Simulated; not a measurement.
# The energy per atom of alpha-Ga (Cmce)

Wanted: alpha-Ga (Cmce) at rest, in the settings of the defect cells.

Method: plane-wave PAW DFT, LDA; relaxation of a reference phase for chemical potentials; PAW set soft_1.

## (1) The structure

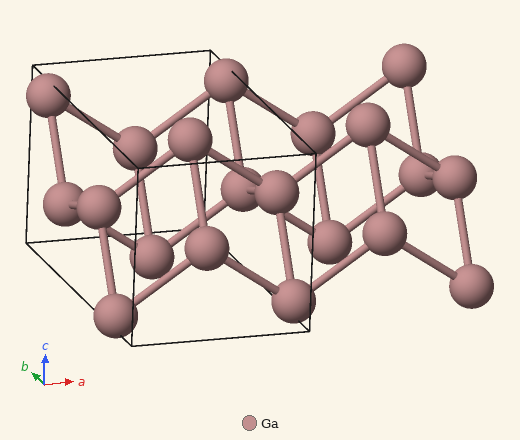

Start, viewed slightly off an axis; gallium pink. 2×1×1 cells are drawn. This picture shows the conventional cell, with its axes. Some periodic images of atoms are drawn too.

## (2) Reference phase

Lattice and positions are set free, within the symmetry that the program keeps.

The input, lda/input.yaml:

```yaml
crystal:
  lattice:
    - [2.2615, -3.8305, 0.0]
    - [2.2615, 3.8305, 0.0]
    - [0.0, 0.0, 4.524]
  atoms:
    - { symbol: Ga, position: [0.8451, 0.1549, 0.081] }
    - { symbol: Ga, position: [0.6549, 0.3451, 0.581] }
    - { symbol: Ga, position: [0.1549, 0.8451, 0.919] }
    - { symbol: Ga, position: [0.3451, 0.6549, 0.419] }
basis:
  ecutwfc: 420
  xc_grid: 2
hamiltonian:
  xc: lda
  pseudopotentials: { kind: paw, paw: { folder: soft_1 }, xc_functional: pbe }
kpoints:
  mp_grid: { grid: [10, 10, 9] }
scf:
  occupations: { method: fermi_dirac, width: 0.05 }
  max_iter: 150
output:
  forces: true
  stress: true
relax:
  f_tol: 0.01
  max_steps: 60
  cell: {}
checkpoint:
  write: "../lda.run"
  compress: false
  write_wavefunctions: false
  write_every: 100000
```

Command:

```sh
$ dft run input.yaml --threads 2 --pin off --max-ram 7536MiB --backend cpu --events-out ev --progress --plain --runs-dir out
```

Numbers of over 12 decimals in the logs are rounded to 6 here.

What it wrote:

```text
[... repeated set-up lines and file paths are left out, and long positions are rounded to six places ...]
Engine: dft, aarch64-unknown-linux-gnu
Pseudopotentials: kind: paw
Pseudopotential: Ga, paw, valence charge 13, recommended cutoff 420 eV (normal), soft_1/Ga.paw
Functional definition: SPW92
  exchange = slater_x
  correlation = pw_c
Crystal: 4 atoms, lattice volume = 78.380 Å³
Basis set: ecut = 420 eV, 1517 PW (Γ), exchange–correlation on 60×60×64 points (8 copies of the dense FFT grid, shifted against one another)
Bands: 32, of which v1, the nominal top of the filled ones, is band 26 counted from 1 (25 counted from 0)
Symmetry: 8 space group operations
Space group: Cmce (ITA 64), of the structure as read, at distance tolerance 4.3e-5 Å
k-points: 155 of 900
Non-local potential: Ga, projectors of the file, l = 0: 2, l = 1: 2, l = 2: 3, l = 3: 1
PAW form: soft (Blöchl's): semilocal exchange-correlation on the pseudo side does not see the compensation charge
PAW frozen core: Ga, regenerated for the run's functional, and the local potential with it (the file was generated under x = pbe(κ = 0.804, μ = 0.219515), c = pbe(β = 0.066725))
PAW one-centre angular grid: Ga, 590 points (default); XC on 64 Gauss nodes
Initial density: superposition of atomic densities (chi_scale 0.1, normalization cell)
Initial wavefunctions: pseudopotential atomic-orbital guess
Functional: x = slater, c = lda
SCF iter   1: F=—  HF=-14827.949785 eV  |F-HF|=—  |Δ(HF+E_count)|=         —  Δρ=2.67e-2  dr2=3.96e-1  ethr=3.10e-3  ⟨swp⟩=5.9  Hψ=18176  notcnv=0  defer=4
preconditioner: auto → Kerker (q_TF=auto, 2.548 Å⁻¹)  [metal: Δε(μ)=0.038 eV  Ē_g=15.638 eV  σ=0.050 eV  W_gap=0.19  n_scr=20 (ndim 8)  ℏωp=30.2 eV  f_vac=0.000  D(μ)=0.93/eV (n_scr^D=2)]
SCF iter   2: F=—  HF=-14827.879761 eV  |F-HF|=—  |Δ(HF+E_count)|=   7.00e-2  Δρ=1.86e-2  dr2=1.56e-1  ethr=7.62e-4  ⟨swp⟩=2.2  Hψ=10909  notcnv=0  defer=126
SCF iter   3: F=—  HF=-14827.885695 eV  |F-HF|=—  |Δ(HF+E_count)|=   5.93e-3  Δρ=6.98e-3  dr2=3.52e-2  ethr=2.99e-4  ⟨swp⟩=2.9  Hψ=9332  notcnv=0  defer=126
SCF iter   4: F=—  HF=-14827.876118 eV  |F-HF|=—  |Δ(HF+E_count)|=   9.58e-3  Δρ=1.74e-3  dr2=4.17e-3  ethr=6.77e-5  ⟨swp⟩=2.0  Hψ=9668  notcnv=0  defer=126
SCF iter   5: F=—  HF=-14827.875306 eV  |F-HF|=—  |Δ(HF+E_count)|=   8.12e-4  Δρ=7.20e-4  dr2=3.62e-4  ethr=8.02e-6  ⟨swp⟩=2.0  Hψ=8870  notcnv=0  defer=126
SCF iter   6: F=—  HF=-14827.875255 eV  |F-HF|=—  |Δ(HF+E_count)|=   5.08e-5  Δρ=2.01e-4  dr2=2.64e-5  ethr=6.97e-7  ⟨swp⟩=2.0  Hψ=8730  notcnv=0  defer=126
SCF iter   7: F=—  HF=-14827.875250 eV  |F-HF|=—  |Δ(HF+E_count)|=   5.37e-6  Δρ=5.05e-5  dr2=1.02e-6  ethr=5.08e-8  ⟨swp⟩=2.0  Hψ=8878  notcnv=0  defer=126
SCF iter   8: F=-14827.875250 eV  HF=-14827.875251 eV  |F-HF|=1.08e-7  |Δ(HF+E_count)|=   8.40e-7  Δρ=1.22e-5  dr2=8.02e-8  ethr=1.92e-10  ⟨swp⟩=2.5  Hψ=19498  notcnv=0
SCF 1 converged in 8 iterations: F = -14827.875250 eV  dr2 = 8.02e-8
  greatest PAW one-centre occupation: 0.995 electrons in one spin orbital (limit 2), on the Ga atom at site 3 (counted from 0), in its partial waves of l = 2
relax step   1: F+E_penalty+E_count = -14827.87525047 eV  Δ(F+E_penalty+E_count) = +0.000e0 eV  max|allowed force component| = 1.622e-1 eV/Å  Δτ_max = 0.0000 Å  P = -3.662 GPa  Ω = 78.380 Å³  (8 SCF iters, dr2 threshold 1.00e-7 eV, accepted)
[... the SCF cycles and remarks between the steps are left out from here to the last step ...]
relax step   2: F+E_penalty+E_count = -14827.93866083 eV  Δ(F+E_penalty+E_count) = -6.341e-2 eV  max|allowed force component| = 6.230e-2 eV/Å  Δτ_max = 0.0149 Å  P = -0.449 GPa  Ω = 74.001 Å³  energy of the carried Pulay correction = +6.204e-4 eV  (6 SCF iters, dr2 threshold 4.00e-7 eV, accepted)
relax step   3: F+E_penalty+E_count = -14827.94046144 eV  Δ(F+E_penalty+E_count) = -1.801e-3 eV  max|allowed force component| = 1.593e-2 eV/Å  Δτ_max = 0.0067 Å  P = +0.064 GPa  Ω = 73.391 Å³  energy of the carried Pulay correction = +7.097e-4 eV  (5 SCF iters, dr2 threshold 4.00e-7 eV, accepted)
relax step   4: F+E_penalty+E_count = -14827.94068274 eV  Δ(F+E_penalty+E_count) = -2.213e-4 eV  max|allowed force component| = 8.299e-3 eV/Å  Δτ_max = 0.0047 Å  P = +0.028 GPa  Ω = 73.427 Å³  energy of the carried Pulay correction = +7.045e-4 eV  (5 SCF iters, dr2 threshold 1.59e-8 eV, accepted)
relax step   5: F+E_penalty+E_count = -14827.94071286 eV  Δ(F+E_penalty+E_count) = -3.012e-5 eV  max|allowed force component| = 2.923e-3 eV/Å  Δτ_max = 0.0037 Å  P = -0.012 GPa  Ω = 73.461 Å³  energy of the carried Pulay correction = +6.994e-4 eV  (4 SCF iters, dr2 threshold 1.83e-8 eV, accepted)
relax step   6: F+E_penalty+E_count = -14827.94073564 eV  Δ(F+E_penalty+E_count) = -2.277e-5 eV  max|allowed force component| = 1.608e-3 eV/Å  Δτ_max = 0.0009 Å  P = +0.002 GPa  Ω = 73.454 Å³  energy of the carried Pulay correction = +7.005e-4 eV  (4 SCF iters, dr2 threshold 1.65e-8 eV, accepted)
Basis set: ecut = 420 eV, 1477 PW (Γ), exchange–correlation on 60×60×60 points (8 copies of the dense FFT grid, shifted against one another)
Initial wavefunctions: pseudopotential atomic-orbital guess (no wavefunctions were taken with the density)
iter 1 solved again at ethr=2.33e-7 eV; its pass at ethr=3.10e-3 eV (dr2=1.21e-4 eV) is discarded
SCF iter   1: F=—  HF=-14827.939984 eV  |F-HF|=—  |Δ(HF+E_count)|=         —  Δρ=7.04e-5  dr2=1.28e-6  ethr=2.33e-7  ⟨swp⟩=2.6  Hψ=29041  notcnv=0
SCF iter   2: F=—  HF=-14827.939983 eV  |F-HF|=—  |Δ(HF+E_count)|=   4.87e-7  Δρ=7.92e-5  dr2=2.04e-6  ethr=2.46e-9  ⟨swp⟩=2.0  Hψ=9039  notcnv=0
SCF iter   3: F=—  HF=-14827.939983 eV  |F-HF|=—  |Δ(HF+E_count)|=   2.56e-7  Δρ=1.92e-5  dr2=1.42e-7  ethr=2.46e-9  ⟨swp⟩=2.1  Hψ=8232  notcnv=0
SCF iter   4: F=—  HF=-14827.939983 eV  |F-HF|=—  |Δ(HF+E_count)|=   2.79e-7  Δρ=4.33e-6  dr2=1.09e-8  ethr=2.74e-10  ⟨swp⟩=2.0  Hψ=8415  notcnv=0
SCF iter   5: F=—  HF=-14827.939983 eV  |F-HF|=—  |Δ(HF+E_count)|=   2.37e-8  Δρ=9.18e-7  dr2=8.27e-10  ethr=2.09e-11  ⟨swp⟩=2.0  Hψ=8998  notcnv=0
SCF iter   6: F=—  HF=-14827.939983 eV  |F-HF|=—  |Δ(HF+E_count)|=  1.89e-10  Δρ=2.39e-7  dr2=6.87e-11  ethr=1.59e-12  ⟨swp⟩=2.0  Hψ=8980  notcnv=0
SCF iter   7: F=-14827.939983 eV  HF=-14827.939983 eV  |F-HF|=0.00e0  |Δ(HF+E_count)|=  1.82e-11  Δρ=6.28e-8  dr2=4.20e-12  ethr=1.00e-12  ⟨swp⟩=4.0  Hψ=17615  notcnv=0
SCF 7 converged in 7 iterations: F = -14827.939983 eV  dr2 = 4.20e-12
relax step   7: F+E_penalty+E_count = -14827.93998288 eV  Δ(F+E_penalty+E_count) = +7.528e-4 eV  max|allowed force component| = 1.572e-3 eV/Å  Δτ_max = 0.0000 Å  P = +0.003 GPa  Ω = 73.454 Å³  stress off target by 8.62e-3 GPa  SCF on the basis re-selected at this cell (its energy is not comparable with the rows above)  (7 SCF iters)
basis re-selected at this cell: Δ(F+E_penalty+E_count) = +7.528e-4 eV, ΔP = +0.001 GPa vs the last step (what re-selecting the basis moved, of the pressure what is left beyond the Pulay correction that the steps carried, after the strain that the cell walked [...]
SCF converged after 7 iterations
Free energy (F): -14827.939983 eV
Harris-Foulkes:  -14827.939983 eV  (|F-HF|=0.00e0)
Internal energy: -14827.933272 eV  (E = F + TS)
E sigma→0 (E₀):  -14827.936627 eV
Entropy (-TS):   -0.006711 eV (-1.678 meV/atom)
Fermi energy:    9.507439 eV
--- Per-component energies (eV) ---
  E_band       = -161.841400
  E_kinetic    = 451.036350
  E_local      = -5344.893955  (includes V_loc(G=0)·N_el)
  E_nonlocal   = -375.146279
  E_hartree    = 3475.261144
  E_xc         = -255.867229
  E_vxc        = -229.930830  (∫ρ·V_xc dr)
  E_paw        = -7647.202566  (= ΣΔE_a)
  E_vpaw       = -1613.428028  (= ΣTr[D̂ρ^β])
  E_aug_tail   = -0.000946  (compensation charges beyond the density's cutoff)
  E_ewald      = -5138.033716
  E_core_change = 6.913925  (= ΣΔE_core)
  E_smearing   = -0.006711  (= −TS)
  E_closure    = 0.000000  (closes the sum)
  Σ components = -14827.939983   (vs F -14827.939983, Δ=0.00e0)
--- Forces (eV/Å), atoms counted from 1 ---
  atom   1  Ga     0.00000000    -0.00157159    -0.00084210
  atom   2  Ga    -0.00000000     0.00157159    -0.00084210
  atom   3  Ga    -0.00000000     0.00157159     0.00084210
  atom   4  Ga     0.00000000    -0.00157159     0.00084210
  max |Σ_I F_I| component: 3.47e-18 eV/Å
--- Stress (GPa, compression-positive) ---
        0.002003       0.000000       0.000000
        0.000000       0.008618       0.000000
        0.000000       0.000000      -0.001481
  P = ⅓ Tr σ = 0.0030 GPa (0.030 kbar)
--- Relaxed structure (6 steps of the walk, 6 accepted, 1 SCFs on fresh bases) ---
  F+E_penalty+E_count = -14827.93998288 eV   max|allowed force component| = 1.572e-3 eV/Å   (the final SCF, on the basis selected at the relaxed cell)
  cell:  # Å, volume = 73.4543 Å³
    - [2.212423, -3.744119, 0]
    - [2.212423, 3.744119, 0]
    - [0, 0, 4.433733]
  atoms:
    - { symbol: Ga, position: [0.844075, 0.155925, 0.084917] }
    - { symbol: Ga, position: [0.655925, 0.344075, 0.584917] }
    - { symbol: Ga, position: [0.155925, 0.844075, 0.915083] }
    - { symbol: Ga, position: [0.344075, 0.655925, 0.415083] }
```

The job ended after 1.7 min (2 threads of Arm Neoverse V2, shared host; peak memory 0.55 GiB).

Relaxation path:

| step | energy less that of the first step (eV) | largest force component (eV/Å) | pressure (GPa) | volume (Å³) |
| --- | --- | --- | --- | --- |
| 1 | 0.0000 | 0.1622 | -3.66 | 78.38 |
| 2 | -0.0634 | 0.0623 | -0.45 | 74.00 |
| 3 | -0.0652 | 0.0159 | 0.06 | 73.39 |
| 4 | -0.0654 | 0.0083 | 0.03 | 73.43 |
| 5 | -0.0655 | 0.0029 | -0.01 | 73.46 |
| 6 | -0.0655 | 0.0016 | 0.00 | 73.45 |
| 7* | -0.0647 | 0.0016 | 0.00 | 73.45 |

Relaxation steps marked * repeat the geometry before them on a plane-wave basis chosen anew for their cell, so energy and pressure can jump there.

Forces are held to the 8 operations that the run works with; a distortion that breaks them can't arise in this run.

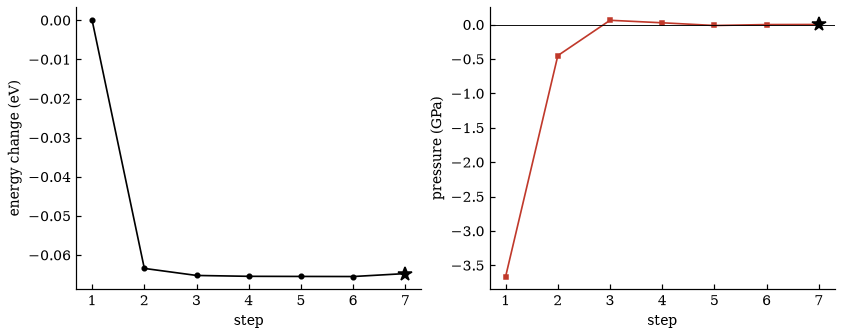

Energy and pressure along the relaxation. Stars mark steps on a basis chosen anew.

| conventional cell, symmetrised | before | after | change |
| --- | --- | --- | --- |
| a (Å) | 4.523 | 4.425 | -2.2 % |
| b (Å) | 7.661 | 7.488 | -2.3 % |
| c (Å) | 4.524 | 4.434 | -2.0 % |
| volume (Å³/atom) | 19.59 | 18.36 | -6.3 % |

The atoms that moved most (Å, as changes of fractional coordinates times the final cell):

| atom | dx | dy | dz | length |
| --- | --- | --- | --- | --- |
| Ga4 | 0.000 | 0.008 | -0.017 | 0.019 |
| Ga1 | 0.000 | 0.008 | 0.017 | 0.019 |
| Ga2 | 0.000 | -0.008 | 0.017 | 0.019 |
| Ga3 | 0.000 | -0.008 | -0.017 | 0.019 |

The relaxed structure:

```
Ga
1.0
     2.21242   -3.74412    0.00000
     2.21242    3.74412    0.00000
     0.00000    0.00000    4.43373
Ga
4
Cartesian
  2.2124 -2.5765 0.3765
  2.2124 -1.1676 2.5934
  2.2124 2.5765 4.0572
  2.2124 1.1676 1.8404
```

This step gave:

```yaml
energy_per_atom_on_the_program_s_zero: -3706.9842 eV
```

The relaxation ends with a largest force component of 0.0016 eV/Å and a pressure of 0.00 GPa.

## (3) What came out

```
volume per atom, start and end   : 19.59 and 18.36 Å³
cell vectors at the end, lengths : 4.349, 4.349, 4.434 Å
```

What this shows: The cell shrank by 6.3 % in volume. First to last step the energy falls by 0.065 eV, across changes of basis; the largest move, 0.019 Å, is that of Ga4 and 3 other atoms alike. The energy per atom is on the program's own zero and has a meaning only in differences between runs alike.

[Logs are printed without paths, hosts, clocks, repeated set-up lines and the standing remarks that a program may print on its own settings, such as how far it seeks lower states.]

[Elemental Th, Pa, Ac and Ra were run at their measured lattice, without relaxation.]

[Hosts, paths, dates, database ids (printed as entryN), source tags and the programs' standing remarks are cut or masked in the printed files.]
